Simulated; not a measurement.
# C2F (quartet): one geometry, many settings

Aim: run C2F (quartet) at one geometry under a spread of methods and options, and see what each costs and gives.

Program: an electronic-structure code, Gaussian basis. Level of theory: the settings change from run to run. These are calculated values, not measurements.

27 further runs of the same task are left out: 6 for a known fault of the program, 11 that didn't finish, 10 set aside as unsound or not needed.

## Step 1: The geometry

The geometry is a PBE0/def2-TZVP stationary point (not a proven minimum).

3 atoms, charge 0, spin multiplicity 4.

Atoms are counted from 1 here; the program's logs count them from 0.

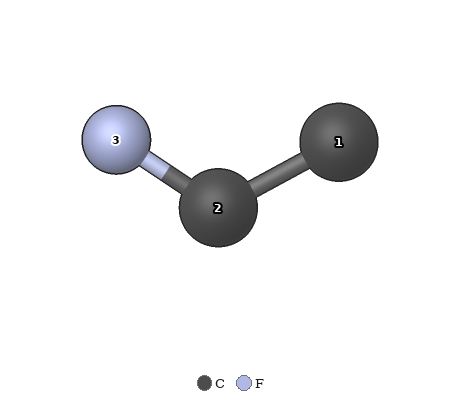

The structure; carbon dark grey, fluorine light blue; atoms are numbered from 1 in the order of the file.

Coordinates:

```
C     0.0000   -0.2306    1.3824
C     0.0000    0.5040    0.1387
F     0.0000   -0.1728   -0.9617
```

## Step 2: HF/STO-3G

File in.yaml:

```yaml
crystal:
  periodic: [false, false, false]
  atoms:
    - {symbol: C, position_ang: [0.000000, -0.230648, 1.382426]}
    - {symbol: C, position_ang: [0.000000, 0.503978, 0.138719]}
    - {symbol: F, position_ang: [0.000000, -0.172798, -0.961661]}
basis:
  gaussian: {orbitals: STO-3G, point_charges: [{charge: 1.00, position_ang: [4.651, 0.710, 0.048]}]}
magnetization: {spin_polarized: false, initial_magnetization: 3}
hamiltonian: {xc: hf}
output: {orbitals: {seedname: orbitals}}
```

On the command line:

```sh
> dft run in.yaml --threads 1 --pin off --events-out ev --progress --plain --max-ram 2393MiB
```

Standard output:

```text
Functional definition: HF
  name "HF"
  cite "Fock, Z. Phys. 61, 126 (1930) doi:10.1007/BF01340294"
  parent pbe
  exchange = exact_x
  correlation = 0
209 factors; integrals over basis functions are off by at most 3.4e-5 eV
mean field evaluation 1: about -4694.2086 eV, gradient 1.5e1 eV
mean field evaluation 2: about -4694.3054 eV, gradient 1.5e1 eV
mean field evaluation 4: about -4695.4446 eV, gradient 2.5e0 eV
mean field evaluation 8: about -4695.7392 eV, gradient 6.4e-1 eV
mean field evaluation 16: about -4695.7545 eV, gradient 3.1e-5 eV
mean field -4695.75454836 eV, -172.5657967555 hartree, gradient 3.1e-5 eV, S^2 3.750000; 0 other end points of the search recorded, 0 dependent functions left out
reference -4695.75454836 eV, -172.5657967555 hartree; 12, 9 occupied and 3, 6 virtual orbitals, 209 factors
Total energy: -4695.75454836 eV, -172.5657967555 hartree
```

It took 0.09 s on 1 thread of Arm Neoverse V1, shared host.

## Step 3: MP2 on ROHF/6-31G

File in.yaml:

```yaml
crystal:
  periodic: [false, false, false]
  atoms:
    - {symbol: C, position_ang: [0.000000, -0.230648, 1.382426]}
    - {symbol: C, position_ang: [0.000000, 0.503978, 0.138719]}
    - {symbol: F, position_ang: [0.000000, -0.172798, -0.961661]}
basis:
  gaussian: {orbitals: 6-31G}
magnetization: {spin_polarized: false, initial_magnetization: 3}
correlation: {method: mp2, electrons: outside_noble_gas}
output: {forces: true}
```

The command is unchanged.

Standard output, cut to the lines that bear on the results:

```text
Functional definition: HF
  name "HF"
  cite "Fock, Z. Phys. 61, 126 (1930) doi:10.1007/BF01340294"
  parent pbe
[...]
329 factors; integrals over basis functions are off by at most 2.1e-4 eV
[...]
mean field -4757.98593028 eV, -174.8527578591 hartree, gradient 1.8e-6 eV, S^2 3.750000; 5 other end points of the search recorded, 0 dependent functions left out
[...]
3 core orbitals not correlated: weight in the atoms' cores, before any rotation towards them, 1.000 or more for the frozen orbitals, at most 0.000 for the correlated occupied ones
reference -4757.98593028 eV, -174.8527578591 hartree; 9, 6 occupied and 15, 18 virtual orbitals, 329 factors
second order -6.09096079 eV of doubles, -0.05486613 eV of singles
[...]
Total energy: -4764.13175720 eV, -175.0786128327 hartree
Atom 0 at     0.000000    -0.230648     1.382426 Å, force     0.000000    -0.357609     1.195290 eV/Å
Atom 1 at     0.000000     0.503978     0.138719 Å, force     0.000000     2.030619     2.165166 eV/Å
Atom 2 at     0.000000    -0.172798    -0.961661 Å, force    -0.000000    -1.673010    -3.360456 eV/Å
Dipole moment:    -0.000000     0.260633    -0.202842 e Å
```

Wall time 0.57 s (1 thread of Arm Neoverse V1, shared host).

## Step 4: NEVPT2(3,4)/def2-SVP

in.yaml, as its differences from that of step 3:

```diff
@@ -7,5 +7,5 @@
 basis:
-  gaussian: {orbitals: 6-31G}
+  gaussian: {orbitals: def2-SVP}
 magnetization: {spin_polarized: false, initial_magnetization: 3}
-correlation: {method: mp2, electrons: outside_noble_gas}
-output: {forces: true}
+hamiltonian: {pseudopotentials: {relativity: scalar}}
+correlation: {method: sc_nevpt2, electrons: outside_noble_gas, active_space: {window: {electrons: 3, orbitals: 4}}}
```

Same command.

Standard output, cut to the lines that bear on the results:

```text
Functional definition: HF
  name "HF"
  cite "Fock, Z. Phys. 61, 126 (1930) doi:10.1007/BF01340294"
  parent pbe
[...]
424 factors; integrals over basis functions are off by at most 1.1e-3 eV
[...]
mean field -4758.73934435 eV, -174.8804453156 hartree, gradient 2.4e-6 eV, S^2 3.750000; 8 other end points of the search recorded, 0 dependent functions left out
reference -4758.73934435 eV, -174.8804453156 hartree; 12, 9 occupied and 30, 33 virtual orbitals, 424 factors
state -4758.73934435 eV, -174.8804453156 hartree
state -4758.73934435 eV, -174.8804453156 hartree; corrected -4768.34431248 eV, -175.2334213839 hartree
state -4758.34662268 eV, -174.8660130603 hartree
state -4758.34662268 eV, -174.8660130603 hartree; corrected -4767.83374600 eV, -175.2146584117 hartree
state -4758.73934435 eV, -174.8804453156 hartree; corrected -4768.34431248 eV, -175.2334213839 hartree
WARN: 1 active orbitals are nearly empty or full. The corrections depend on them more than the energy does, and are more stable in an active space without them
Total energy: -4768.34431248 eV, -175.2334213839 hartree
Relativity: scalar
```

Wall time 2.4 s (1 thread of Arm Neoverse V1, shared host).

From the report: 2 determinants; active occupations 1.00, 1.00, 1.00, 0.00. The report marks this result as in doubt.

## Step 5: CCSD on UHF/cc-pVDZ

File in.yaml:

```yaml
crystal:
  periodic: [false, false, false]
  atoms:
    - {symbol: C, position_ang: [0.000000, -0.230648, 1.382426]}
    - {symbol: C, position_ang: [0.000000, 0.503978, 0.138719]}
    - {symbol: F, position_ang: [0.000000, -0.172798, -0.961661]}
basis:
  gaussian: {orbitals: cc-pVDZ}
magnetization: {spin_polarized: true, initial_magnetization: 3}
correlation: {method: ccsd, electrons: outside_noble_gas, diis_vectors: 2}
accuracy: high
```

Launched as before.

Standard output, cut to the lines that bear on the results:

```text
Functional definition: HF
  name "HF"
  cite "Fock, Z. Phys. 61, 126 (1930) doi:10.1007/BF01340294"
  parent pbe
[...]
863 factors; integrals over basis functions are off by at most 3.1e-9 eV
[...]
mean field -4760.19789396 eV, -174.9340460250 hartree, gradient 5.4e-8 eV, S^2 3.760688; 9 other end points of the search recorded, 0 dependent functions left out
determinant -4760.19789396 eV, -174.9340460250 hartree, with singles and doubles -4770.68962387 eV, -175.3196099878 hartree
determinant -4759.85114997 eV, -174.9213034185 hartree, with singles and doubles -4770.31110709 eV, -175.3056997526 hartree
determinant -4759.77189820 eV, -174.9183909696 hartree, with singles and doubles -4770.60251752 eV, -175.3164088882 hartree
determinant -4759.18163998 eV, -174.8966993800 hartree, with singles and doubles -4769.44070954 eV, -175.2737132324 hartree
determinant -4758.65609657 eV, -174.8773860159 hartree, with singles and doubles -4768.42753582 eV, -175.2364797852 hartree
determinant -4760.19789396 eV, -174.9340460250 hartree, with singles and doubles -4770.72568377 eV, -175.3209351646 hartree
determinant -4759.85114997 eV, -174.9213034185 hartree, with singles and doubles -4770.58504224 eV, -175.3157666837 hartree
determinant -4759.77189820 eV, -174.9183909696 hartree, with singles and doubles -4770.68712933 eV, -175.3195183149 hartree
3 core orbitals not correlated: weight in the atoms' cores, before any rotation towards them, 1.000 or more for the frozen orbitals, at most 0.000 for the correlated occupied ones
reference -4760.19789396 eV, -174.9340460250 hartree; 9, 6 occupied and 30, 33 virtual orbitals, 863 factors
second order -9.54523306 eV of doubles, -0.00000000 eV of singles
cycle   1  -10.52779844 eV  change   -8.6e-6 eV  update   4.2e-6
[...]
cycle  24  -10.52780415 eV  change  -5.6e-10 eV  update  3.6e-10
Total energy: -4770.72569811 eV, -175.3209356914 hartree
```

Run time: 14 s. Hardware: 1 thread of Arm Neoverse V1, shared host.

From the report: ⟨S²⟩ of the determinant 3.761 (pure quartet: 3.75); correlation -10.5278 eV; T1 0.051; largest double amplitude 0.12.

## Step 6: CCSD on UHF/cc-pVDZ

in.yaml, as its differences from that of step 5:

```diff
@@ -9,3 +9,4 @@
 magnetization: {spin_polarized: true, initial_magnetization: 3}
-correlation: {method: ccsd, electrons: outside_noble_gas, diis_vectors: 2}
+correlation: {method: ccsd, electrons: valence}
 accuracy: high
+output: {forces: true}
```

Same command.

Standard output, cut to the lines that bear on the results:

```text
Functional definition: HF
  name "HF"
  cite "Fock, Z. Phys. 61, 126 (1930) doi:10.1007/BF01340294"
  parent pbe
[...]
863 factors; integrals over basis functions are off by at most 3.1e-9 eV
[...]
mean field -4760.19789396 eV, -174.9340460250 hartree, gradient 5.4e-8 eV, S^2 3.760688; 9 other end points of the search recorded, 0 dependent functions left out
determinant -4760.19789396 eV, -174.9340460250 hartree, with singles and doubles -4770.68962387 eV, -175.3196099878 hartree
determinant -4759.85114997 eV, -174.9213034185 hartree, with singles and doubles -4770.31110709 eV, -175.3056997526 hartree
determinant -4759.77189820 eV, -174.9183909696 hartree, with singles and doubles -4770.60251752 eV, -175.3164088882 hartree
determinant -4759.18163998 eV, -174.8966993800 hartree, with singles and doubles -4769.44070954 eV, -175.2737132324 hartree
[...]
determinant -4759.77189820 eV, -174.9183909696 hartree, with singles and doubles -4770.68712933 eV, -175.3195183149 hartree
3 core orbitals not correlated: weight in the atoms' cores, before any rotation towards them, 1.000 or more for the frozen orbitals, at most 0.000 for the correlated occupied ones
reference -4760.19789396 eV, -174.9340460250 hartree; 9, 6 occupied and 30, 33 virtual orbitals, 863 factors
second order -9.54523306 eV of doubles, -0.00000000 eV of singles
cycle   1  -10.52779844 eV  change   -8.6e-6 eV  update   4.2e-6
[...]
cycle  15  -10.52780415 eV  change   7.4e-10 eV  update  9.4e-10
[...]
Total energy: -4770.72569811 eV, -175.3209356915 hartree
Atom 0 at     0.000000    -0.230648     1.382426 Å, force     0.000000    -0.507808     0.847665 eV/Å
Atom 1 at     0.000000     0.503978     0.138719 Å, force    -0.000000     0.933958    -0.167854 eV/Å
Atom 2 at     0.000000    -0.172798    -0.961661 Å, force     0.000000    -0.426150    -0.679811 eV/Å
Dipole moment:     0.000000     0.156030    -0.213359 e Å
```

Wall time 21 s (1 thread of Arm Neoverse V1, shared host).

From the report: ⟨S²⟩ of the determinant 3.761 (pure quartet: 3.75); correlation -10.5278 eV; T1 0.051; largest double amplitude 0.12.

## Step 7: HF/def2-SVP

in.yaml, as its differences from that of step 6:

```diff
@@ -7,6 +7,5 @@
 basis:
-  gaussian: {orbitals: cc-pVDZ}
+  gaussian: {orbitals: def2-SVP}
 magnetization: {spin_polarized: true, initial_magnetization: 3}
-correlation: {method: ccsd, electrons: valence}
-accuracy: high
-output: {forces: true}
+hamiltonian: {xc: hf}
+output: {orbitals: {seedname: orbitals}}
```

The command is unchanged.

Standard output, cut to the lines that bear on the results:

```text
Functional definition: HF
  name "HF"
  cite "Fock, Z. Phys. 61, 126 (1930) doi:10.1007/BF01340294"
  parent pbe
[...]
424 factors; integrals over basis functions are off by at most 1.1e-3 eV
[...]
mean field -4755.90441700 eV, -174.7762636569 hartree, gradient 6.4e-6 eV, S^2 3.792196; 4 other end points of the search recorded, 0 dependent functions left out
reference -4755.90441700 eV, -174.7762636569 hartree; 12, 9 occupied and 30, 33 virtual orbitals, 424 factors
Total energy: -4755.90441700 eV, -174.7762636569 hartree
```

Wall time 0.78 s (1 thread of Arm Neoverse V1, shared host).

From the report: ⟨S²⟩ of the determinant 3.792 (pure quartet: 3.75).

## Step 8: BCCD on UHF/def2-SVP

in.yaml, as its differences from that of step 7:

```diff
@@ -9,3 +9,3 @@
 magnetization: {spin_polarized: true, initial_magnetization: 3}
-hamiltonian: {xc: hf}
-output: {orbitals: {seedname: orbitals}}
+hamiltonian: {pseudopotentials: {relativity: none}}
+correlation: {method: bccd, electrons: outside_noble_gas}
```

The command is unchanged.

Standard output, cut to the lines that bear on the results:

```text
Functional definition: HF
  name "HF"
  cite "Fock, Z. Phys. 61, 126 (1930) doi:10.1007/BF01340294"
  parent pbe
[...]
424 factors; integrals over basis functions are off by at most 1.1e-3 eV
[...]
mean field -4755.90441700 eV, -174.7762636570 hartree, gradient 2.4e-6 eV, S^2 3.792197; 14 other end points of the search recorded, 0 dependent functions left out
determinant -4755.90441700 eV, -174.7762636570 hartree, with singles and doubles -4766.20774912 eV, -175.1549041286 hartree
determinant -4755.67778731 eV, -174.7679351694 hartree, with singles and doubles -4765.79337280 eV, -175.1396760797 hartree
determinant -4755.48439565 eV, -174.7608281571 hartree, with singles and doubles -4766.05711520 eV, -175.1493684342 hartree
determinant -4755.46982109 eV, -174.7602925520 hartree, with singles and doubles -4766.15475342 eV, -175.1529565723 hartree
[...]
determinant -4755.90441700 eV, -174.7762636570 hartree, with singles and doubles -4766.26578003 eV, -175.1570367252 hartree
determinant -4755.67778731 eV, -174.7679351694 hartree, with singles and doubles -4766.10089048 eV, -175.1509771459 hartree
determinant -4755.48439565 eV, -174.7608281571 hartree, with singles and doubles -4766.17679046 eV, -175.1537664189 hartree
determinant -4755.46982109 eV, -174.7602925520 hartree, with singles and doubles -4766.23945272 eV, -175.1560692143 hartree
3 core orbitals not correlated: weight in the atoms' cores, before any rotation towards them, 1.000 or more for the frozen orbitals, at most 0.000 for the correlated occupied ones
reference -4755.90441700 eV, -174.7762636570 hartree; 9, 6 occupied and 30, 33 virtual orbitals, 424 factors
second order -9.36377413 eV of doubles, -0.00000000 eV of singles
cycle   1  -10.33999504 eV  change    2.1e-2 eV  update   4.1e-2
[...]
cycle  20  -10.31940364 eV  change    5.5e-6 eV  update   1.5e-5
Total energy: -4766.22382064 eV, -175.1554947460 hartree
```

It took 13 s on 1 thread of Arm Neoverse V1, shared host.

From the report: ⟨S²⟩ of the determinant 3.792 (pure quartet: 3.75); correlation -10.3194 eV; largest double amplitude 0.13.

## Step 9: NEVPT2(9,7)/cc-pVDZ

File in.yaml:

```yaml
crystal:
  periodic: [false, false, false]
  atoms:
    - {symbol: C, position_ang: [0.000000, -0.230648, 1.382426]}
    - {symbol: C, position_ang: [0.000000, 0.503978, 0.138719]}
    - {symbol: F, position_ang: [0.000000, -0.172798, -0.961661]}
basis:
  gaussian: {orbitals: cc-pVDZ, fitting: {mean_field: def2-universal-jkfit}}
magnetization: {spin_polarized: false, initial_magnetization: 3}
correlation: {method: sc_nevpt2, electrons: outside_noble_gas, active_space: {window: {electrons: 9, orbitals: 7}}}
scf: {lower_state_search: off}
```

Launched as before.

Standard output, cut to the lines that bear on the results:

```text
Functional definition: HF
  name "HF"
  cite "Fock, Z. Phys. 61, 126 (1930) doi:10.1007/BF01340294"
  parent pbe
[...]
227 factors; integrals over basis functions are off by at most 1.8e-1 eV
[...]
mean field -4760.04627278 eV, -174.9284740493 hartree, gradient 1.0e-6 eV, S^2 3.750000; 0 other end points of the search recorded, 0 dependent functions left out
reference -4760.04627278 eV, -174.9284740493 hartree; 12, 9 occupied and 30, 33 virtual orbitals, 227 factors
state -4760.91508835 eV, -174.9604024329 hartree
state -4760.91508835 eV, -174.9604024329 hartree; corrected -4769.99315739 eV, -175.2940153168 hartree
Total energy: -4769.99315739 eV, -175.2940153168 hartree
Checks for a lower state left out: stability, starts, cluster_reference, orbital_swaps, neighbouring_geometries, increment
```

Wall time 0.36 s (1 thread of Arm Neoverse V1, shared host).

From the report: 121 determinants; active occupations 2.00, 1.99, 1.91, 1.05, 1.00, 0.96, 0.10.

## Step 10: CCSD on ROHF/def2-SVP

File in.yaml:

```yaml
crystal:
  periodic: [false, false, false]
  atoms:
    - {symbol: C, position_ang: [0.000000, -0.230648, 1.382426]}
    - {symbol: C, position_ang: [0.000000, 0.503978, 0.138719]}
    - {symbol: F, position_ang: [0.000000, -0.172798, -0.961661]}
basis:
  gaussian: {orbitals: def2-SVP}
magnetization: {spin_polarized: false, initial_magnetization: 3}
correlation: {method: ccsd, electrons: outside_noble_gas}
```

Same command.

Standard output, cut to the lines that bear on the results:

```text
Functional definition: HF
  name "HF"
  cite "Fock, Z. Phys. 61, 126 (1930) doi:10.1007/BF01340294"
  parent pbe
[...]
424 factors; integrals over basis functions are off by at most 1.1e-3 eV
[...]
mean field -4755.75626842 eV, -174.7708192969 hartree, gradient 2.5e-6 eV, S^2 3.750000; 9 other end points of the search recorded, 0 dependent functions left out
[...]
determinant -4755.75626842 eV, -174.7708192969 hartree, with singles and doubles -4766.22648406 eV, -175.1555926250 hartree
determinant -4755.36741506 eV, -174.7565291997 hartree, with singles and doubles -4766.00640403 eV, -175.1475048328 hartree
determinant -4755.24321602 eV, -174.7519649692 hartree, with singles and doubles -4766.19058294 eV, -175.1542732831 hartree
determinant -4754.51022282 eV, -174.7250279657 hartree, with singles and doubles -4765.28720268 eV, -175.1210746707 hartree
determinant -4753.75173008 eV, -174.6971538719 hartree, with singles and doubles -4763.91805855 eV, -175.0707595521 hartree
determinant -4755.75626842 eV, -174.7708192969 hartree, with singles and doubles -4766.26954450 eV, -175.1571750669 hartree
determinant -4755.36741506 eV, -174.7565291997 hartree, with singles and doubles -4766.15450710 eV, -175.1529475202 hartree
determinant -4755.24321602 eV, -174.7519649692 hartree, with singles and doubles -4766.23352435 eV, -175.1558513509 hartree
3 core orbitals not correlated: weight in the atoms' cores, before any rotation towards them, 1.000 or more for the frozen orbitals, at most 0.000 for the correlated occupied ones
reference -4755.75626842 eV, -174.7708192969 hartree; 9, 6 occupied and 30, 33 virtual orbitals, 424 factors
second order -9.47933904 eV of doubles, -0.09632700 eV of singles
cycle   1  -10.51327582 eV  change    2.6e-7 eV  update   1.6e-6
Total energy: -4766.26954424 eV, -175.1571750572 hartree
```

Wall time 6 s (1 thread of Arm Neoverse V1, shared host).

From the report: correlation -10.5133 eV; T1 0.055; largest double amplitude 0.12.

## Step 11: All runs side by side

 † marks a result that the program doubts.

| level | correlated | functions | energy (eV) | time |
| --- | --- | --- | --- | --- |
| HF/STO-3G (beside a point charge) |  | 15 | -4695.7545 | 0.09 s |
| MP2 on ROHF/6-31G | outside noble gas | 27 | -4764.1318 | 0.57 s |
| NEVPT2(3,4)/def2-SVP (relativity set) † | outside noble gas | 42 | -4768.3443 | 2.4 s |
| CCSD on UHF/cc-pVDZ | outside noble gas | 42 | -4770.7257 | 14 s |
| CCSD on UHF/cc-pVDZ | valence | 42 | -4770.7257 | 21 s |
| HF/def2-SVP |  | 42 | -4755.9044 | 0.78 s |
| BCCD on UHF/def2-SVP | outside noble gas | 42 | -4766.2238 | 13 s |
| NEVPT2(9,7)/cc-pVDZ | outside noble gas | 42 | -4769.9932 | 0.36 s |
| CCSD on ROHF/def2-SVP | outside noble gas | 42 | -4766.2695 | 6 s |

## Step 12: What came out

| quantity | value |
| --- | --- |
| runs | 9 |
| quickest | HF/STO-3G (beside a point charge), 0.09 s |
| slowest | CCSD on UHF/cc-pVDZ, 21 s |

**Reading.** Total energies in different bases, with other cores or another treatment of relativity can't be set against each other. CCSD on UHF/cc-pVDZ took 234 times as long as HF/STO-3G (beside a point charge); the jobs differ in more than the method.
